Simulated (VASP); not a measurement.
# Lattice of NbN across functionals and dispersion corrections, part 2 of 2

Aim: relax NbN at several levels and hold each cell against experiment. The start is a cell from a database of measured crystal structures.

VASP 6.6.1, plane waves and PAW; the level of theory is named at each step.

So far. Step 2 (Relaxation with PBE): It ends with forces that vanish by symmetry and a pressure of -0.08 GPa. The volume lies +2.1 % from that of the database's start. The conventional cell has a = 4.419 Å.

### Step 3. Relaxation with LDA

This step: LDA; plane waves and PAW (Nb_sv, N) (VASP 6.6.1).

LDA, the lowest rung, knows the local density alone.

The input, INCAR:

```
SYSTEM = NbN
PREC = Accurate
ENCUT = 560
EDIFF = 1E-06
NELM = 100
ISMEAR = -1
SIGMA = 0.05
LREAL = .FALSE.
ALGO = Normal
GGA = CA
NBANDS = 15
LASPH = .TRUE.
LORBIT = 11
LWAVE = .FALSE.
LCHARG = .FALSE.
KPAR = 2
IBRION = 2
NSW = 60
ISIF = 3
EDIFFG = -0.01
```

The input, POSCAR:

```
NbN
1.0
    0.0000000000      2.1945000000      2.1945000000
    2.1945000000      0.0000000000      2.1945000000
    2.1945000000      2.1945000000      0.0000000000
Nb N
1 1
Direct
    0.5000000000      0.5000000000      0.5000000000
    0.0000000000      0.0000000000      0.0000000000
```

The input, KPOINTS:

```
Automatic mesh
0
Gamma
10 10 10
0 0 0
```

PAW data sets: Nb_sv and N (PBE family, release 64).

Started as:

```console
> mpirun -np 2 vasp_std
```

Output:

```text
[banner, memory and clock lines left out]
running    2 mpi-ranks, on    1 nodes
 distrk:  each k-point on    1 cores,    2 groups
 distr:  one band on    1 cores,    1 groups

 POSCAR found type information on POSCAR NbN
 POSCAR found :  2 types and       2 ions
|                                                                             |
|               ----> ADVICE to this user running VASP <----                  |
|                                                                             |
|     You enforced a specific xc type in the INCAR file but a different       |
|     [... a line on the potential file left out ...]
|     I HOPE YOU KNOW WHAT YOU ARE DOING!                                     |
|                                                                             |

 LDA part: xc-table for (Slater(with rela. corr.)+CA(PZ))
 , standard interpolation
 POSCAR, INCAR and KPOINTS ok, starting setup
 FFT: planning ... GRIDC
 FFT: planning ... GRID_SOFT
 FFT: planning ... GRID
 WAVECAR not read
 entering main loop
       N       E                     dE             d eps       ncg     rms          rms(c)
DAV:   1     0.160124591416E+03    0.16012E+03   -0.10806E+04  1410   0.135E+03
DAV:   2    -0.164488075141E+02   -0.17657E+03   -0.16982E+03  1725   0.448E+02
DAV:   3    -0.261500338060E+02   -0.97012E+01   -0.95620E+01  2507   0.879E+01
DAV:   4    -0.262959564380E+02   -0.14592E+00   -0.14572E+00  1747   0.891E+00
DAV:   5    -0.262999686860E+02   -0.40122E-02   -0.40109E-02  2022   0.147E+00    0.129E+01
DAV:   6    -0.230982255359E+02    0.32017E+01   -0.95024E+00  2127   0.335E+01    0.477E+00
DAV:   7    -0.229221766652E+02    0.17605E+00   -0.67040E-01  1792   0.875E+00    0.280E+00
DAV:   8    -0.228955502486E+02    0.26626E-01   -0.19610E-01  2113   0.436E+00    0.902E-01
DAV:   9    -0.228908536566E+02    0.46966E-02   -0.27627E-02  1860   0.199E+00    0.430E-01
DAV:  10    -0.228904895683E+02    0.36409E-03   -0.22521E-03  1751   0.599E-01    0.695E-02
DAV:  11    -0.228904433091E+02    0.46259E-04   -0.21527E-04  1792   0.135E-01    0.388E-02
DAV:  12    -0.228904396486E+02    0.36605E-05   -0.17279E-05  1931   0.466E-02    0.911E-03
DAV:  13    -0.228904394582E+02    0.19042E-06   -0.50296E-07  1240   0.839E-03
   1 F= -.22890439E+02 E0= -.22884962E+02  d E =-.228904E+02
 curvature:   0.00 expect dE= 0.000E+00 dE for cont linesearch  0.000E+00
 trial: gam= 0.00000 g(F)=  0.287E-59 g(S)=  0.681E-01 ort = 0.000E+00 (trialstep = 0.100E+01)
 search vector abs. value=  0.681E-01
 bond charge predicted
       N       E                     dE             d eps       ncg     rms          rms(c)
DAV:   1    -0.234678672124E+02   -0.57743E+00   -0.20720E+01  1977   0.617E+01    0.720E+00
DAV:   2    -0.229453789751E+02    0.52249E+00   -0.15661E+00  1750   0.167E+01    0.248E+00
DAV:   3    -0.228250921050E+02    0.12029E+00   -0.55390E-01  2363   0.716E+00    0.111E+00
DAV:   4    -0.228337710368E+02   -0.86789E-02   -0.14923E-02  2021   0.121E+00    0.777E-01
DAV:   5    -0.228416600251E+02   -0.78890E-02   -0.12077E-02  2295   0.595E-01    0.326E-01
DAV:   6    -0.228446236830E+02   -0.29637E-02   -0.11519E-02  2667   0.922E-01    0.804E-02
DAV:   7    -0.228447458922E+02   -0.12221E-03   -0.92179E-04  2531   0.253E-01    0.116E-02
DAV:   8    -0.228447503936E+02   -0.45014E-05   -0.73833E-05  1725   0.506E-02    0.980E-03
DAV:   9    -0.228447507816E+02   -0.38796E-06   -0.35820E-06  1920   0.178E-02
   2 F= -.22844751E+02 E0= -.22839350E+02  d E =0.456887E-01
 trial-energy change:    0.045689  1 .order    0.048230   -0.068140    0.164600
 step:   0.3067(harm=  0.2928)  dis= 0.00000  next Energy=   -22.900962 (dE=-0.105E-01)
 bond charge predicted
       N       E                     dE             d eps       ncg     rms          rms(c)
DAV:   1    -0.232141155799E+02   -0.36937E+00   -0.10033E+01  1935   0.431E+01    0.466E+00
DAV:   2    -0.229410235473E+02    0.27309E+00   -0.79686E-01  1840   0.120E+01    0.175E+00
DAV:   3    -0.228898654127E+02    0.51158E-01   -0.30462E-01  2176   0.479E+00    0.553E-01
DAV:   4    -0.228943243645E+02   -0.44590E-02   -0.13088E-02  2321   0.120E+00    0.507E-01
DAV:   5    -0.228977810795E+02   -0.34567E-02   -0.27840E-03  2132   0.375E-01    0.318E-01
DAV:   6    -0.229011742663E+02   -0.33932E-02   -0.63491E-03  2552   0.646E-01    0.448E-02
DAV:   7    -0.229011630485E+02    0.11218E-04   -0.18760E-04  1670   0.123E-01    0.172E-02
DAV:   8    -0.229011606492E+02    0.23993E-05   -0.13108E-05  2154   0.408E-02    0.108E-02
DAV:   9    -0.229011616213E+02   -0.97208E-06   -0.17525E-06  1704   0.145E-02
   3 F= -.22901162E+02 E0= -.22895709E+02  d E =-.107222E-01
 curvature:  -0.15 expect dE=-0.259E-05 dE for cont linesearch -0.259E-05
 trial: gam=-0.01585 g(F)=  0.305E-64 g(S)=  0.177E-04 ort = 0.110E-02 (trialstep = 0.861E+00)
 search vector abs. value=  0.469E-08
 reached required accuracy - stopping structural energy minimisation
```

It took 7.8 s on 2 MPI ranks of Intel Xeon 6975P-C (Granite Rapids), shared host; peak memory 0.26 GiB.

From OUTCAR (step 3):

```text
The static configuration has the point symmetry O_h .

 Found     47 irreducible k-points:

   NELECT =      18.0000    total number of electrons

 E-fermi :  14.1313

 k-point     1 :       0.0000    0.0000    0.0000
  band No.  band energies     occupation
    ...
      9      12.0171      2.00000
     10      12.0171      2.00000
     11      12.0171      2.00000
     12      13.9343      1.96185
     13      13.9343      1.96185
     14      17.6905      0.00000
     15      23.5228      0.00000

 k-point     2 :       0.1000    0.0000    0.0000
  band No.  band energies     occupation
    ...
      7       9.8958      2.00000
      8       9.8958      2.00000
      9      12.3603      2.00000
     10      12.3603      2.00000
     11      12.5437      2.00000
     12      14.9121      0.00000
     13      14.9121      0.00000
     14      18.2407      0.00000
     15      24.1929      0.00000

  Total       -0.0156329     -0.0156329     -0.0156329      0.0000000     -0.0000000      0.0000000
  in kB       -1.2108757     -1.2108757     -1.2108757      0.0000000     -0.0000000      0.0000000
  external PRESSURE =      -1.2108757 kB  Pullay stress =       0.0000000 kB

  energy-cutoff  :      560.00
  volume of cell :       20.68
      direct lattice vectors                 reciprocal lattice vectors
     0.000000000  2.178745742  2.178745742    -0.229489835  0.229489835  0.229489835
     2.178745742 -0.000000000  2.178745742     0.229489835 -0.229489835  0.229489835
     2.178745742  2.178745742 -0.000000000     0.229489835  0.229489835 -0.229489835

 POSITION                                       TOTAL-FORCE (eV/Angst)
 -----------------------------------------------------------------------------------
      2.17875      2.17875      2.17875         0.000000      0.000000     -0.000000
      0.00000      0.00000      0.00000        -0.000000     -0.000000      0.000000
 -----------------------------------------------------------------------------------
    total drift:                                0.000000     -0.000000      0.000000

  FREE ENERGIE OF THE ION-ELECTRON SYSTEM (eV)
  ---------------------------------------------------
  free  energy   TOTEN  =       -22.9011616213 eV

  energy  without entropy=      -22.8902554631  energy(sigma->0) =      -22.89570854

 total charge
# of ion       s       p       d       tot
------------------------------------------
    1        2.156   6.064   2.485  10.705
    2        1.223   2.523   0.000   3.746
--------------------------------------------------
tot          3.379   8.587   2.485  14.451

[... 8 parts as in an earlier step ...]

[... 5 further parts left out ...]
```

CONTCAR:

```
NbN
   1.00000000000000
     0.0000000000000000    2.1787457419444585    2.1787457419444585
     2.1787457419444585   -0.0000000000000000    2.1787457419444585
     2.1787457419444585    2.1787457419444585   -0.0000000000000000
  Nb              N
     1     1
Direct
     0.5000000000000000    0.5000000000000000    0.5000000000000000
     0.0000000000000000    0.0000000000000000    0.0000000000000000
```

The PAW data sets were made with PBE, though LDA sets exist; this is a small mismatch.

The steps of the relaxation:

| step | energy less that of the first step (eV) | largest force (eV/Å) | pressure (GPa) | volume (Å³) |
| --- | --- | --- | --- | --- |
| 1 | 0.0000 | 0.0000 | -7.36 | 21.14 |
| 2 | 0.0457 | 0.0000 | 19.08 | 19.69 |
| 3 | -0.0107 | 0.0000 | -0.12 | 20.68 |

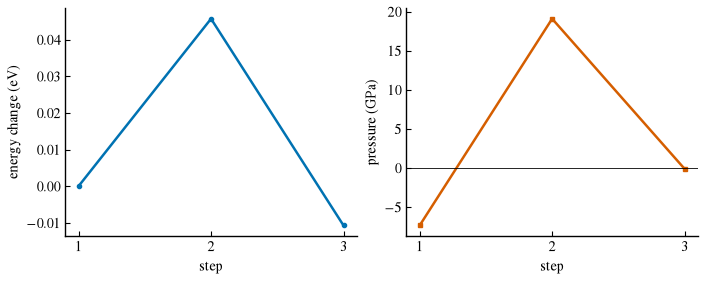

Energy and pressure along the relaxation.

| conventional cell, symmetrised | before | after | change |
| --- | --- | --- | --- |
| a (Å) | 4.389 | 4.357 | -0.7 % |
| b (Å) | 4.389 | 4.357 | -0.7 % |
| c (Å) | 4.389 | 4.357 | -0.7 % |
| volume (Å³/atom) | 10.57 | 10.34 | -2.1 % |

Final coordinates:

```xyz
2
Lattice="0.0000 2.1787 2.1787 2.1787 0.0000 2.1787 2.1787 2.1787 0.0000" Properties=species:S:1:pos:R:3 pbc="T T T"
Nb    2.1787    2.1787    2.1787
N     0.0000    0.0000    0.0000
```

This step gave:

| Quantity | Value |
| --- | --- |
| free energy (TOTEN) | -22.90 eV |
| energy at zero smearing | -22.90 eV |
| Fermi energy | 14.13 eV |
| pressure | -0.1211 GPa |
| SCF cycles over all ionic steps | 31 |

It ends at 10.34 Å³/atom, -2.1 % from the start, with -0.12 GPa left. The conventional cell has a = 4.357 Å.

### Step 4. Relaxation with PBE + D3(BJ)

This step: PBE with D3(BJ); plane waves and PAW (Nb_sv, N) (VASP 6.6.1).

A dispersion term adds the long-range attraction that semilocal functionals lack. D3 with Becke-Johnson damping keeps a finite attraction at short range.

INCAR: that of step 3 with these lines changed.

```diff
@@ -9,3 +9,4 @@
 ALGO = Normal
-GGA = CA
+GGA = PE
+IVDW = 12
 NBANDS = 15
```

POSCAR is that of step 3.

KPOINTS is that of step 3.

Started as:

```console
> mpirun -np 2 vasp_std
```

Output:

```text
[... set-up lines as in an earlier step ...]
 entering main loop
       N       E                     dE             d eps       ncg     rms          rms(c)
[... 13 cycles as in an earlier step ...]
   1 F= -.21557687E+02 E0= -.21552176E+02  d E =-.215577E+02
[...]
N       E                     dE             d eps       ncg     rms          rms(c)
DAV:   1    -0.205463837210E+02   -0.10250E-01   -0.92145E-01  1984   0.129E+01    0.138E+00
DAV:   2    -0.205225951736E+02    0.23789E-01   -0.69453E-02  1813   0.349E+00    0.522E-01
DAV:   3    -0.205174698186E+02    0.51254E-02   -0.24244E-02  2276   0.139E+00    0.172E-01
DAV:   4    -0.205178449136E+02   -0.37509E-03   -0.10228E-03  2336   0.327E-01    0.151E-01
DAV:   5    -0.205181867401E+02   -0.34183E-03   -0.29537E-04  2203   0.112E-01    0.796E-02
DAV:   6    -0.205184307940E+02   -0.24405E-03   -0.52529E-04  2520   0.177E-01    0.132E-02
DAV:   7    -0.205184280550E+02    0.27391E-05   -0.17599E-05  1948   0.351E-02    0.577E-03
DAV:   8    -0.205184283739E+02   -0.31898E-06   -0.43559E-06  2052   0.160E-02
   2 F= -.21556018E+02 E0= -.21550529E+02  d E =0.166990E-02
 trial-energy change:    0.001670  1 .order    0.001730   -0.003075    0.006534
 step:   0.3282(harm=  0.3200)  dis= 0.00000  next Energy=   -21.558194 (dE=-0.507E-03)
[...]
N       E                     dE             d eps       ncg     rms          rms(c)
DAV:   1    -0.205441141658E+02   -0.25686E-01   -0.41674E-01  1949   0.870E+00    0.915E-01
DAV:   2    -0.205332662738E+02    0.10848E-01   -0.31814E-02  1818   0.236E+00    0.351E-01
DAV:   3    -0.205310225786E+02    0.22437E-02   -0.11231E-02  2227   0.931E-01    0.108E-01
DAV:   4    -0.205311838417E+02   -0.16126E-03   -0.51690E-04  2343   0.235E-01    0.994E-02
DAV:   5    -0.205313195643E+02   -0.13572E-03   -0.12726E-04  2175   0.745E-02    0.573E-02
DAV:   6    -0.205314177268E+02   -0.98163E-04   -0.24662E-04  2494   0.122E-01    0.779E-03
DAV:   7    -0.205314178677E+02   -0.14087E-06   -0.88379E-06  1723   0.241E-02
   3 F= -.21558198E+02 E0= -.21552694E+02  d E =-.511000E-03
[...]
reached required accuracy - stopping structural energy minimisation
```

The job ended after 9.6 s (2 MPI ranks; peak memory 0.29 GiB; 16 s of CPU time).

OUTCAR, selected parts (step 4):

```text
 Edisp (eV)   -1.03759

 Edisp (eV)   -1.02678

  Total       0.00125     0.00125     0.00125     0.00000     0.00000    -0.00000
  in kB       0.09506     0.09506     0.09506     0.00000     0.00000    -0.00000
  external pressure =        0.10 kB  Pullay stress =        0.00 kB

 POSITION                                       TOTAL-FORCE (eV/Angst)
 -----------------------------------------------------------------------------------
      2.19092      2.19092      2.19092        -0.000000      0.000000      0.000000
      0.00000      0.00000      0.00000         0.000000     -0.000000     -0.000000
 -----------------------------------------------------------------------------------
    total drift:                                0.000000     -0.000000      0.000000

  FREE ENERGIE OF THE ION-ELECTRON SYSTEM (eV)
  ---------------------------------------------------
  free  energy   TOTEN  =       -21.5581984544 eV

  energy  without entropy=      -21.5471904611  energy(sigma->0) =      -21.55269446

[... 2 parts as in an earlier step ...]

[... 2 further parts left out ...]
[key lines of the parts left out:]
E-fermi :  14.1470
```

The steps of the relaxation:

```csv
step,energy less that of the first step (eV),largest force (eV/Å),pressure (GPa),volume (Å³)
1,0.0000,0.0000,-1.56,21.14
2,0.0017,0.0000,3.37,20.82
3,-0.0005,0.0000,0.01,21.03
```

| conventional cell, symmetrised | before | after | change |
| --- | --- | --- | --- |
| a (Å) | 4.389 | 4.382 | -0.2 % |
| b (Å) | 4.389 | 4.382 | -0.2 % |
| c (Å) | 4.389 | 4.382 | -0.2 % |
| volume (Å³/atom) | 10.57 | 10.52 | -0.5 % |

Final coordinates:

```cif
data_structure
_symmetry_space_group_name_H-M 'P 1'
_symmetry_Int_Tables_number 1
_cell_length_a 3.0984
_cell_length_b 3.0984
_cell_length_c 3.0984
_cell_angle_alpha 60.000
_cell_angle_beta 60.000
_cell_angle_gamma 60.000
_cell_volume 21.03
loop_
_atom_site_label
_atom_site_type_symbol
_atom_site_fract_x
_atom_site_fract_y
_atom_site_fract_z
_atom_site_occupancy
Nb1 Nb 0.50000 0.50000 0.50000 1
N2 N 0.00000 0.00000 0.00000 1
```

It ends at 10.52 Å³/atom, -0.5 % from the start, with 0.01 GPa left. The conventional cell has a = 4.382 Å. Against plain PBE, the dispersion term moves a by -0.8 %.

### Step 5. The cells as a table

This step: relaxed cells at several levels; plane waves and PAW (VASP 6.6.1).

This step runs nothing: it gathers the runs above.

Lengths are those of the conventional cell; cost is the wall time of each run, as given at its step, times its ranks, without the set-up around it. Results by level, by row:

```csv
level,volume (Å³/atom),change from the start (%),a (Å),cost (core minutes)
PBE,10.79,2.1,4.419,0.32
LDA,10.34,-2.1,4.357,0.26
PBE + D3(BJ),10.52,-0.5,4.382,0.32
```

### Step 6. Outcome

```yaml
volume_pbe: 10.79 Å³/atom
volume_lda: 10.34 Å³/atom
volume_pbe_d3_bj: 10.52 Å³/atom
```

What this shows: For NbN the levels give volumes between 10.34 Å³/atom (LDA) and 10.79 Å³/atom (PBE), a spread of 4.3 %, while the cost of the finished runs spans a factor of 1.2. Against the volume of the start, a cell from experiment, PBE + D3(BJ) comes nearest (-0.5 %) and LDA lies farthest (-2.1 %); thermal expansion is in that cell alone. Within 2 % of it: PBE + D3(BJ). The costs hold the number of ionic steps as well as the price of the functional. Adding D3(BJ) to PBE changes the volume by -2.5 % (a by -0.8 %). Within 0.02 Å all end in space group Fm-3m; the runs can't lower the symmetry of the start. Each is a single relaxation on the plane waves of the start cell, so larger changes of volume carry a basis-set error that was not tested here. Zero-point and thermal expansion are not included.

[Lines on the potential files, build, host, timing and source positions are cut from VASP's logs without a mark.]

[Logs are printed without paths, hosts, clocks, repeated set-up lines and the standing remarks that a program may print on its own settings, such as how far it seeks lower states.]

[Hosts, paths, dates, database ids (printed as entryN), source tags and the programs' standing remarks are cut or masked in the printed files.]

[A measured line is paired with the nearest computed mode of its activity, which favours agreement.]

[In band tables of VASP the shares of atoms and orbitals are scaled to a sum of 1 inside the atoms' spheres.]
